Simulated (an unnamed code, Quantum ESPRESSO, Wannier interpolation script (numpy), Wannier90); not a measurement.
# Ta2N: intrinsic spin Hall effect, part 2 of 2

Wanted: a Wannier model of Ta2N with spin–orbit coupling and its spin Hall conductivity.

Quantum ESPRESSO and Wannier90; PBE, plane waves, spinors with spin–orbit coupling; Wannier interpolation.

So far. Step 2 (Self-consistent run): The run, held to time reversal, converged; its Fermi energy lies at 19.44 eV on this program's zero.

### 7. Check of the interpolation

Level of this step: PBE plane-wave DFT on spinors with spin-orbit coupling, PseudoDojo norm-conserving fully relativistic potentials; Wannier interpolation (Wannier90).

Before any sum the model is held against the path.

Contents of w.win:

```
(the same file with)
geninterp = true
```

Started as:

```sh
$ OMP_NUM_THREADS=1 postw90.x w > geninterp.out
```

What it wrote:

```text
[excerpt: banners, tables of k-points and intermediate centres left out]
                                    SYSTEM
                                    ------
                              Lattice Vectors (Ang)
                    a_1     3.112862   0.000000   0.000000
                    a_2    -1.556431   2.695817   0.000000
                    a_3     0.000000   0.000000   4.869841
                   Unit Cell Volume:      40.86627  (Ang^3)
                        Reciprocal-Space Vectors (Ang^-1)
                    b_1     2.018460   1.165358  -0.000000
                    b_2     0.000000   2.330716   0.000000
                    b_3     0.000000  -0.000000   1.290224
 *----------------------------------------------------------------------------*
 |   Site       Fractional Coordinate          Cartesian Coordinate (Ang)     |
 +----------------------------------------------------------------------------+
 | ta   1   0.66667   0.33333   0.74529   |    1.55643   0.89861   3.62944    |
 | ta   2   0.33333   0.66667   0.25471   |   -0.00000   1.79721   1.24040    |
 | n    1   0.00000   0.00000   0.00000   |    0.00000   0.00000   0.00000    |
 *----------------------------------------------------------------------------*
 *-------------------------------- POSTW90 -----------------------------------*
 |  Number of Wannier Functions               :                32             |
 |  Number of electrons per state             :                 1             |
 |  Scissor shift applied to conduction bands :             0.000             |
 |  Number of valence bands                   :       not defined             |
 |  Fermi energy (eV)                         :             0.000             |
 |  Output verbosity (1=low, 5=high)          :                 1             |
[... cut ...]
 *----------------------------------------------------------------------------*
 *----------------------------------------------------------------------------*
 *------------------------Generic Band Interpolation--------------------------*
 |  Compute Properties at given k-points      :                 T             |
 |  Calculate band gradients                  :                 F             |
 |  Write data into a single file             :                 T             |
 *----------------------------------------------------------------------------*
 *---------------------------------- K-MESH ----------------------------------*
 +----------------------------------------------------------------------------+
 |                    Distance to Nearest-Neighbour Shells                    |
 |                    ------------------------------------                    |
 |          Shell             Distance (Ang^-1)          Multiplicity         |
 |          -----             -----------------          ------------         |
 +----------------------------------------------------------------------------+
 | The b-vectors are chosen automatically                                     |
 | The following shells are used:                       1,  2                 |
 +----------------------------------------------------------------------------+
 |                        Shell   # Nearest-Neighbours                        |
 |                        -----   --------------------                        |
 |                          1               2                                 |
 |                          2               6                                 |
 +----------------------------------------------------------------------------+
 | Completeness relation is fully satisfied [Eq. (B1), PRB 56, 12847 (1997)]  |
 +----------------------------------------------------------------------------+
 |                  b_k Vectors (Ang^-1) and Weights (Ang^2)                  |
 |                  ----------------------------------------                  |
 |            No.         b_k(x)      b_k(y)      b_k(z)        w_b           |
 |            ---        --------------------------------     --------        |
 +----------------------------------------------------------------------------+
 |                           b_k Directions (Ang^-1)                          |
 |                           -----------------------                          |
 |            No.           x           y           z                         |
 |            ---        --------------------------------                     |
 +----------------------------------------------------------------------------+
 Reading restart information from file w.chk :
 written on   at 19:57:55 ... done
 *---------------------------------------------------------------------------*
 |                      Generic Band Interpolation routines                  |
 *---------------------------------------------------------------------------*
 |                                All done.                                  |
 *---------------------------------------------------------------------------*
 *===========================================================================*
 *===========================================================================*
 All done: postw90 exiting
```

Wannier model against the run's bands. Electronic bands along the path, in eV, zero at the Fermi level; # counts the bands kept:

```csv
point,#3,#4,#5,#6,#7,#8,#9,#10
Γ,-0.73,-0.73,-0.51,-0.51,0.04,0.04,0.23,0.23
M,-2.59,-2.59,-1.40,-1.40,1.65,1.65,1.97,1.97
K,-2.79,-2.79,-2.66,-2.65,1.25,1.25,1.29,1.29
Γ,-0.73,-0.73,-0.51,-0.51,0.04,0.04,0.23,0.23
A,-2.84,-2.84,-1.26,-1.26,-0.91,-0.91,-0.29,-0.29
L,-2.20,-2.20,-2.16,-2.16,-0.30,-0.29,0.78,0.78
```

The same for DFT:

```csv
point,#3,#4,#5,#6,#7,#8,#9,#10
Γ,-0.73,-0.73,-0.51,-0.51,0.04,0.04,0.23,0.23
M,-2.64,-2.64,-1.43,-1.43,1.67,1.67,1.96,1.96
K,-2.78,-2.78,-2.67,-2.67,1.26,1.26,1.26,1.26
Γ,-0.73,-0.73,-0.51,-0.51,0.04,0.04,0.23,0.23
A,-2.68,-2.68,-1.27,-1.27,-0.93,-0.93,1.71,1.71
L,-2.19,-2.19,-2.14,-2.14,-0.28,-0.28,0.74,0.74
```

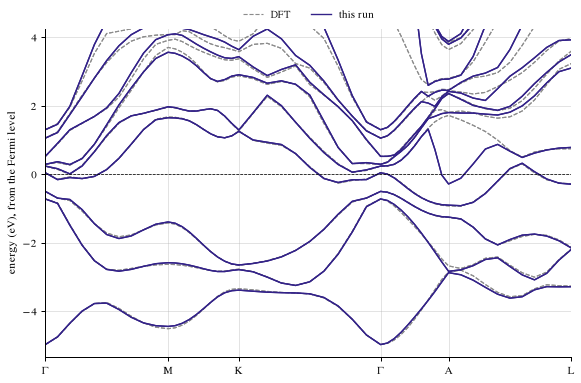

Electronic bands along the path; dashed: DFT.

Numbers from this step:

```
miss along the path near the Fermi energy, r.m.s.  : 0.1227 eV
miss along the path near the Fermi energy, largest : 1.112 eV
```

### 8. Berry-phase sums

Now the model is summed over the zone. Several meshes show the convergence; the finer ones use the symmetry of the state to skip equivalent points.

A script takes Wannier90's subspace and gauge as they are, with no iterations of its own, and reads the exact spin matrices. Pairs of states closer than 0.02 eV are damped in the spin and orbital sums (the key broadening serves the optics alone). Meshes are rounded to multiples of the Wannier mesh, and the results are averaged over the point group, which imposes its zeros and equalities. 

Contents of berry.in:

```
seed = w
model = wannier90
reduce_mesh = true
fermi_energy = 19.43608
temperature = 100
threads = 4
electrons = 15
meshes = 30 30 18  60 60 36  90 90 54
outer_window = 1.85 39.93
frozen_window = 1.85 22.44
broadening = 0.1
```

Started as:

```sh
$ python berry.py berry.in
```

What it wrote:

```text
Wannier interpolation of Berry-phase quantities

 bands 50, functions 32, k-points 75 (5 5 3), neighbours 8
 states in the outer window: 46 to 48; frozen: 20 to 28
 subspace: Omega_I = 38.9003 A^2 [...]; least singular value of the projections 1.66e-01; [...]; share on the trial orbitals 0.9365
 total spread 46.5358 A^2
   n      centre (A)                     spread (A^2)
   1    1.6033    0.9922    2.9017     2.5448
   2    1.6092    0.9949    2.9019     2.5471
   3    1.8028    0.9601    3.6395     1.4976
   4    1.7961    0.9555    3.6426     1.4957
   5    1.4602    0.8494    3.5767     1.4828
   6    1.4573    0.8499    3.5752     1.4832
[...]
sums are averaged over 24 operations of the point group (12 with time reversal)
 Fermi level of the model for 15 electrons at 100 K: 19.4393 eV (+3 meV from the typed one)
 model ready after 7 s

 anomalous Hall conductivity at the Fermi level (S/cm)
   mesh            T = 0: yz          zx          xy    |  T: yz          zx          xy       seconds   points summed
   30   30   18          0.0         0.0         0.0  |         0.0         0.0         0.0      10.8     16200
   60   60   36          0.0         0.0         0.0  |         0.0         0.0         0.0       9.7     14475
   90   90   54          0.0         0.0         0.0  |         0.0         0.0         0.0      28.9     43950
 mesh 30 30 18: spin Hall z:xy x:yz y:zx    -624.7    -656.5    -682.4; orbital    3043.7    3132.1    3950.3; Nernst   0.000   0.000   0.000
 mesh 60 60 36: spin Hall z:xy x:yz y:zx    -649.2    -661.7    -695.2; orbital    3079.6    3112.0    3942.5; Nernst   0.000   0.000   0.000
 mesh 90 90 54: spin Hall z:xy x:yz y:zx    -633.5    -656.4    -692.5; orbital    3084.8    3111.5    3949.5; Nernst   0.000   0.000   0.000
 largest part removed by the averaging on the shifted mesh 30 30 18 (noise of model and mesh): ahc 2, shc 66, ohc 45

 at the Fermi level, T = 100 K: states below 15.000, density of states 1.090 /eV a cell
[...]
plasma energies xx yy zz (eV):    5.462    5.462    6.937
[...]
spin Hall conductivity ((hbar/e) S/cm); rows current, columns field
   x       -22.1        0.0        0.0
             0.0       22.1     -656.4
             0.0      692.5        0.0
   y         0.0       22.1      656.4
            22.1        0.0        0.0
          -692.5        0.0        0.0
   z         0.0     -633.5        0.0
           633.5        0.0        0.0
             0.0        0.0        0.0
 orbital (atom-centred) Hall conductivity ((hbar/e) S/cm); rows current, columns field
   x       298.5        0.0        0.0
             0.0     -298.5     3111.5
             0.0    -3949.5        0.0
   y         0.0     -298.5    -3111.5
          -298.5        0.0        0.0
          3949.5        0.0        0.0
   z         0.0     3084.8        0.0
         -3084.8        0.0        0.0
             0.0        0.0        0.0
[...]
done after 57 s
```

The job ended after 57 s (4 threads; peak memory 0.35 GiB; 3.7 min of CPU time).

The model misses the run's bands near the Fermi energy by more than 50 meV r.m.s. or 400 meV, so its sums are not taken as properties.

Read from the output:

```
least singular value of the projections            : 0.1658
miss along the path near the Fermi energy, r.m.s.  : 0.1227 eV
miss along the path near the Fermi energy, largest : 1.112 eV
```

### 9. Spin Hall conductivity by postw90

postw90 gives one component by its own formula, as a check of size and sign.

Contents of w.win:

```
(the same file with)
berry = true
berry_task = shc
shc_method = qiao
berry_kmesh = 25 25 15
shc_alpha = 3
shc_beta = 1
shc_gamma = 2
kubo_adpt_smr = false
kubo_smr_fixed_en_width = 0.05
fermi_energy_min = 18.4361
fermi_energy_max = 20.4361
fermi_energy_step = 0.1
```

Started as:

```sh
$ OMP_NUM_THREADS=1 mpirun -n 4 postw90.x w > shc.out
```

What it wrote:

```text
[excerpt: banners, tables of k-points and intermediate centres left out]
                                    SYSTEM
                                    ------
                              Lattice Vectors (Ang)
                    a_1     3.112862   0.000000   0.000000
                    a_2    -1.556431   2.695817   0.000000
                    a_3     0.000000   0.000000   4.869841
                   Unit Cell Volume:      40.86627  (Ang^3)
                        Reciprocal-Space Vectors (Ang^-1)
                    b_1     2.018460   1.165358  -0.000000
                    b_2     0.000000   2.330716   0.000000
                    b_3     0.000000  -0.000000   1.290224
 *----------------------------------------------------------------------------*
 |   Site       Fractional Coordinate          Cartesian Coordinate (Ang)     |
 +----------------------------------------------------------------------------+
 | ta   1   0.66667   0.33333   0.74529   |    1.55643   0.89861   3.62944    |
 | ta   2   0.33333   0.66667   0.25471   |   -0.00000   1.79721   1.24040    |
 | n    1   0.00000   0.00000   0.00000   |    0.00000   0.00000   0.00000    |
 *----------------------------------------------------------------------------*
 *-------------------------------- POSTW90 -----------------------------------*
 |  Number of Wannier Functions               :                32             |
 |  Number of electrons per state             :                 1             |
 |  Scissor shift applied to conduction bands :             0.000             |
 |  Number of valence bands                   :       not defined             |
 |  Fermi energy     :      21 steps from   18.436 to   20.436 eV             |
 |  Output verbosity (1=low, 5=high)          :                 1             |
[... cut ...]
 +----------------------------------------------------------------------------+
 | Completeness relation is fully satisfied [Eq. (B1), PRB 56, 12847 (1997)]  |
 +----------------------------------------------------------------------------+
 |                  b_k Vectors (Ang^-1) and Weights (Ang^2)                  |
 |                  ----------------------------------------                  |
 |            No.         b_k(x)      b_k(y)      b_k(z)        w_b           |
 |            ---        --------------------------------     --------        |
 +----------------------------------------------------------------------------+
 |                           b_k Directions (Ang^-1)                          |
 |                           -----------------------                          |
 |            No.           x           y           z                         |
 |            ---        --------------------------------                     |
 +----------------------------------------------------------------------------+
 Reading restart information from file w.chk :
 written on   at 19:57:55 ... done
 Reading overlaps from w.mmn in get_AA_R
 Reading spin matrices from w.spn in get_SS_R : Created
 Reading spin matrices from w.spn in get_SHC_R : Created
 Reading overlaps from w.mmn in get_SHC_R
 Properties calculated in module  b e r r y
   * Spin Hall Conductivity
     Qiao's SHC (Phys.Rev.B 98.214402)
     Fermi energy scan
 Calculation started
 Interpolation grid: 25 25 15
 Using fixed smearing
       fixed smearing width    0.050 eV
 Output data files related to Spin Hall conductivity:
   * w-shc-fermiscan.dat
 All done: postw90 exiting
```

T = 0 K, mesh [25, 25, 15]. Table of spin Hall conductivity, y:zx by shift of the Fermi energy, zero at the Fermi energy typed for the model:

```csv
shift of the Fermi energy (eV),"spin Hall conductivity, y:zx ((hbar/e) S/cm)"
-1.000,-1082
-0.900,-1053
-0.800,-1016
-0.700,-1119
-0.600,-880
-0.500,-772
-0.400,-639
-0.300,-563
-0.200,-543
-0.100,-602
0.000,-651
0.100,-764
0.200,-818
0.300,-784
0.400,-781
0.500,-702
0.600,-655
0.700,-727
0.800,-692
0.900,-700
1.000,-1012
```

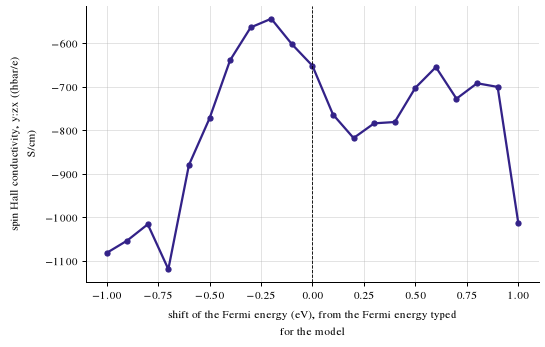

Spin Hall conductivity, y:zx against shift of the Fermi energy.

The scan is centred on the Fermi energy typed for the model. At zero temperature and on this coarse mesh it is a rough check.

### 10. Outcome

```
Hall conductivities : none obtained
```

**Reading.** No Hall value is taken from this chain: the model missed its limits, as told above.

[Logs and program files are shortened in this print: banners, set-up blocks, solver, clock and traceback lines can be left out without a mark of their own.]

[Logs are printed without paths, hosts, clocks, repeated set-up lines and the standing remarks that a program may print on its own settings, such as how far it seeks lower states.]

[Hosts, paths, dates, database ids (printed as entryN), source tags and the programs' standing remarks are cut or masked in the printed files.]

[Where a cell is said to come from a database of computed structures, the database is the Materials Project.]

[Lattice constants of own cells that a recipe calls measured were typed without a cited source.]

[This study's Quantum ESPRESSO runs used version 7.5.]
